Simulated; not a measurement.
# Bands by layer and vacuum level of bilayer InSe

Wanted: the bands by layer, the work function or ionisation potential, and valence spectra of bilayer InSe. Spin–orbit coupling is left out of the bands unless a step names it.

What experiments report for this system:
- Band energy, 2L, splitting at Gamma between v and v1 (±3/2): 0.87 eV (micro-ARPES; exfoliated bilayer under graphene; 100 K; Graphene-covered film; difference of two fitted band energies). “Indirect to direct gap crossover in two-dimensional InSe revealed by ARPES”, 2019, arxiv:1901.06943.

Calculated with an electronic-structure code; DFT, LDA, plane-wave PAW, default files, scalar-relativistic.

**1. The starting structure**

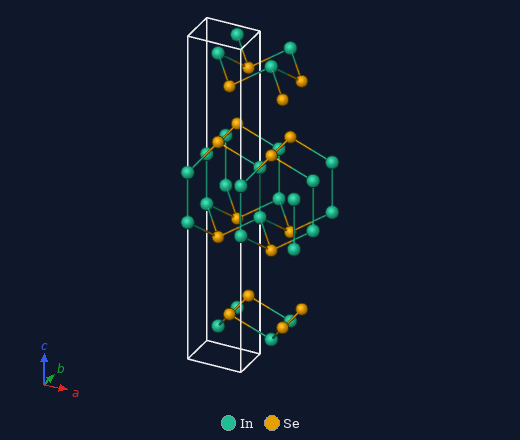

The starting structure, seen slightly off an axis (indium teal, selenium orange). 2×2×1 cells are drawn. Some periodic images of atoms are drawn too.

**2. The crystal that the slab is cut from**

The crystal itself, as given and without relaxation, is the reference for what the surface changes.

The input, input.yaml:

```yaml
crystal:
  lattice:
    - [4.0473293151, 0.0, 0.0]
    - [-2.0236646576, 3.5050900044, 0.0]
    - [0.0, 0.0, 18.05206491]
  atoms:
    - { symbol: In, position: [0.3333333333, 0.6666666667, 0.07739049] }
    - { symbol: In, position: [0.3333333333, 0.6666666667, 0.92260951] }
    - { symbol: In, position: [0.0, 0.0, 0.42260632] }
    - { symbol: In, position: [0.0, 0.0, 0.57739368] }
    - { symbol: Se, position: [0.3333333333, 0.6666666667, 0.35298428] }
    - { symbol: Se, position: [0.3333333333, 0.6666666667, 0.64701572] }
    - { symbol: Se, position: [0.6666666667, 0.3333333333, 0.14699993] }
    - { symbol: Se, position: [0.6666666667, 0.3333333333, 0.85300007] }
kpoints:
  mp_grid: { grid: [12, 12, 2] }
scf:
  occupations: { method: fermi_dirac, width: 0.02 }
  n_extra_bands: 14
hamiltonian:
  xc: lda
  pseudopotentials: { kind: paw }
output:
  forces: true
  stress: true
  dos:
    projected: true
    de: 0.05
    e_range: [-30, 12]
    nscf_kmesh: { grid: [12, 12, 4] }
```

The run is started by

```
$ dft run input.yaml --threads 4 --pin off --max-ram 14336MiB --backend cpu --events-out ev --progress --plain --runs-dir out
```

Numbers of over 12 decimals in the logs are rounded to 6 here.

The log of the run:

```text
scf.n_extra_bands = 14 over 58 filled bands (N_el = 116.0): the run solves 72 bands
Engine: dft, aarch64-unknown-linux-gnu
Pseudopotentials: kind: paw
Pseudopotential: In, paw, valence charge 13, recommended cutoff 420 eV (normal), In.paw
Pseudopotential: Se, paw, valence charge 16, recommended cutoff 420 eV (normal), Se.paw
Functional definition: SPW92
  exchange = slater_x
  correlation = pw_c
Crystal: 8 atoms, lattice volume = 256.091 Å³
Basis set: ecut = 420 eV, 4981 PW (Γ)
Bands: 72, of which v1, the nominal top of the filled ones, is band 58 counted from 1 (57 counted from 0)
Symmetry: 12 space group operations
Space group: P-6m2 (ITA 187), of the structure as read, at distance tolerance 6.4e-5 Å
k-points: 38 of 288 (time reversal used)
Non-local potential: In, projectors of the file, l = 0: 2, l = 1: 2, l = 2: 2, l = 3: 2
Non-local potential: Se, projectors of the file, l = 0: 2, l = 1: 2, l = 2: 3, l = 3: 1
PAW form: soft (Blöchl's): semilocal exchange-correlation on the pseudo side does not see the compensation charge
PAW frozen core: In, regenerated for the run's functional, and the local potential with it (the file was generated under x = pbe(κ = 0.804, μ = 0.219515), c = pbe(β = 0.066725))
PAW frozen core: Se, regenerated for the run's functional, and the local potential with it (the file was generated under x = pbe(κ = 0.804, μ = 0.219515), c = pbe(β = 0.066725))
PAW one-centre angular grid: In, 590 points (default); XC on 64 Gauss nodes
PAW one-centre angular grid: Se, 590 points (default); XC on 64 Gauss nodes
Initial density: superposition of atomic densities (neutral atoms: chi_scale 0, normalization atom), corrected by the library's trained network
Initial wavefunctions: pseudopotential atomic-orbital guess
Functional: x = slater, c = lda
SCF iter   1: F=—  HF=-43365.310517 eV  |F-HF|=—  |Δ(HF+E_count)|=         —  Δρ=6.65e-3  dr2=1.13e-1  ethr=1.77e-3  ⟨swp⟩=6.1  Hψ=10899  notcnv=0  defer=12
preconditioner: auto → Resta (q_TF=auto, 2.391 Å⁻¹)  ε∞=3.1  [insulator: Δε(μ)=0.483 eV  Ē_g=14.118 eV  σ=0.020 eV  W_gap=1.00  n_scr=66 (ndim 8)  ℏωp=20.2 eV  f_vac=0.164  D(μ)=0.00/eV (n_scr^D=0)  ε∞_Penn≈3.1]
SCF iter   2: F=—  HF=-43365.282046 eV  |F-HF|=—  |Δ(HF+E_count)|=   2.85e-2  Δρ=2.73e-3  dr2=1.15e-2  ethr=9.75e-5  ⟨swp⟩=3.2  Hψ=4796  notcnv=0  defer=360
SCF iter   3: F=—  HF=-43365.279795 eV  |F-HF|=—  |Δ(HF+E_count)|=   2.25e-3  Δρ=9.49e-4  dr2=2.17e-3  ethr=9.95e-6  ⟨swp⟩=2.0  Hψ=3992  notcnv=0  defer=360
SCF iter   4: F=—  HF=-43365.279527 eV  |F-HF|=—  |Δ(HF+E_count)|=   2.68e-4  Δρ=2.72e-4  dr2=2.00e-4  ethr=1.87e-6  ⟨swp⟩=2.0  Hψ=2868  notcnv=0  defer=360
SCF iter   5: F=—  HF=-43365.279543 eV  |F-HF|=—  |Δ(HF+E_count)|=   1.62e-5  Δρ=5.48e-5  dr2=9.48e-6  ethr=1.72e-7  ⟨swp⟩=2.0  Hψ=2752  notcnv=0  defer=360
SCF iter   6: F=—  HF=-43365.279526 eV  |F-HF|=—  |Δ(HF+E_count)|=   1.75e-5  Δρ=1.14e-5  dr2=5.44e-7  ethr=8.17e-9  ⟨swp⟩=3.0  Hψ=4004  notcnv=0  defer=360
SCF iter   7: F=-43365.279526 eV  HF=-43365.279526 eV  |F-HF|=2.91e-8  |Δ(HF+E_count)|=   1.92e-7  Δρ=3.41e-6  dr2=4.08e-8  ethr=8.62e-11  ⟨swp⟩=9.7  Hψ=12920  notcnv=0
SCF 1 converged in 7 iterations: F = -43365.279526 eV  dr2 = 4.08e-8
  greatest PAW one-centre occupation: 1.000 electrons in one spin orbital (limit 2), on the Se atom at site 5 (counted from 0), in its partial waves of l = 2
NSCF: frozen V_eff on 57 k-points
SCF converged after 7 iterations
Free energy (F): -43365.279526 eV
Harris-Foulkes:  -43365.279526 eV  (|F-HF|=2.91e-8)
Internal energy: -43365.279526 eV  (E = F + TS)
E sigma→0 (E₀):  -43365.279526 eV
Entropy (-TS):   -0.000000 eV (-0.000 meV/atom)
Fermi energy:    5.879043 eV
--- Per-component energies (eV) ---
  E_band       = -1991.005524
  E_kinetic    = 1447.886991
  E_local      = -17012.167049  (includes V_loc(G=0)·N_el)
  E_nonlocal   = -875.566290
  E_hartree    = 7802.122842
  E_xc         = -1265.373177
  E_vxc        = -794.369747  (∫ρ·V_xc dr)
  E_paw        = -23370.510797  (= ΣΔE_a)
  E_vpaw       = -361.041655  (= ΣTr[D̂ρ^β])
  E_aug_tail   = -0.002354  (compensation charges beyond the density's cutoff)
  E_ewald      = -10101.677288
  E_core_change = 10.007595  (= ΣΔE_core)
  E_smearing   = -0.000000  (= −TS)
  E_closure    = -0.000000  (closes the sum)
  Σ components = -43365.279526   (vs F -43365.279526, Δ=0.00e0)
--- Forces (eV/Å), atoms counted from 1 ---
  atom   1  In    -0.00000000     0.00000000    -0.01512479
  atom   2  In    -0.00000000     0.00000000     0.01512479
  atom   3  In    -0.00000000    -0.00000000     0.01514151
  atom   4  In    -0.00000000    -0.00000000    -0.01514151
  atom   5  Se     0.00000000     0.00000000     0.15240140
  atom   6  Se     0.00000000     0.00000000    -0.15240140
  atom   7  Se     0.00000000     0.00000000    -0.15278934
  atom   8  Se     0.00000000     0.00000000     0.15278934
  max |Σ_I F_I| component: 2.78e-17 eV/Å
--- Stress (GPa, compression-positive) ---
       -2.350219       0.000000       0.000000
       -0.000000      -2.350219       0.000000
        0.000000       0.000000      -2.126286
  P = ⅓ Tr σ = -2.2756 GPa (-22.756 kbar)
--- Band table (eV; the first three rows and the last of 38) ---
  k-point 0: bands = [... 54 lower, 4.6304, 4.6802, 4.6802, 5.6176, 6.1179, 6.9724, 7.6747, 7.7225, ... 10 higher]
  k-point 1: bands = [... 54 lower, 4.6628, 4.6628, 5.0052, 5.0169, 6.6465, 6.6619, 7.7024, 7.7088, ... 10 higher]
  k-point 2: bands = [... 54 lower, 4.5493, 4.6071, 4.8120, 5.5956, 6.6182, 7.2680, 8.0564, 8.1050, ... 10 higher]
  k-point 37: bands = [... 54 lower, 3.7493, 3.8539, 4.0405, 4.1421, 7.6434, 7.7143, 8.1230, 8.2069, ... 10 higher]
```

The job ended after 43 s (4 threads of Arm Neoverse V2, shared host; peak memory 1.1 GiB; 2.8 min of CPU time).

Reading the cycles: dr2 is the Hartree energy of the density residual (eV), the measure of convergence; HF is the Harris–Foulkes estimate of the energy, which meets the free energy F at convergence.

Numbers from this step:

- free energy: -43365.2795 eV
- Fermi energy: 5.879 eV
- symmetry operations: 12
- pressure: -2.276 GPa
- gap on the k-mesh: 0.5002 eV
- zero of energy: valence-band maximum
- share of occupied states in no projected shell: 0.0026 of the occupied states in the window

The spectra weight each projected shell by its atomic cross section (Dirac–Hartree–Slater) and angular factor, for linear light with the analyser at 54.7° from the polarisation. Broadening, on top of any smearing of the DOS itself: a Gaussian of 0.2 eV and a Lorentzian of 0.2 eV plus 0.08 times the binding energy (full widths), Fermi edge at 300 K. Curves are cut 10 eV under the photon energy, above any shell that the free atom's threshold puts out of reach, or at the lower edge of the window: 10.9 eV at 21.2 eV, 16.1 eV at 40.8 eV, 16.1 eV at 60 eV, 16.1 eV at 1486.7 eV and 16.1 eV at 5414.7 eV. Dipole terms alone, which is rough above 3 keV; no background, satellites or final-state effects.

Share of each shell in the spectrum's area (%), by photon energy:

```tsv
shell	21.2 eV	40.8 eV	60 eV	1486.7 eV	5414.7 eV
In 5s	0.1	0.2	0.2	1.6	5.7
In 5p	5.2	0.3	0.1	1.1	2.6
In 4d	0.0	96.9	98.5	83.8	63.5
Se 4s	0.0	0.4	0.5	5.2	16.0
Se 4p	94.7	2.2	0.7	8.4	12.3
```

Cross sections used, in Mb an electron:

```tsv
shell	21.2 eV	40.8 eV	60 eV	1486.7 eV	5414.7 eV
In 5s	0.0079	0.041	0.042	5.0e-4	4.3e-5
In 5p	0.37	0.050	0.018	2.4e-4	1.4e-5
In 4d	-	2.9	3.0	0.0031	5.7e-5
Se 4s	-	0.075	0.091	0.0011	8.1e-5
Se 4p	2.0	0.14	0.044	6.9e-4	2.4e-5
```

(Continued in part 2 of 4.)

[Logs are printed without paths, hosts, clocks, repeated set-up lines and the standing remarks that a program may print on its own settings, such as how far it seeks lower states.]

[Hosts, paths, dates, database ids (printed as entryN), source tags and the programs' standing remarks are cut or masked in the printed files.]

[Maps of the electrostatic potential energy from the program leave out the sawtooth potential of an applied field or a dipole correction, so their vacuum need not be flat; work functions include it.]
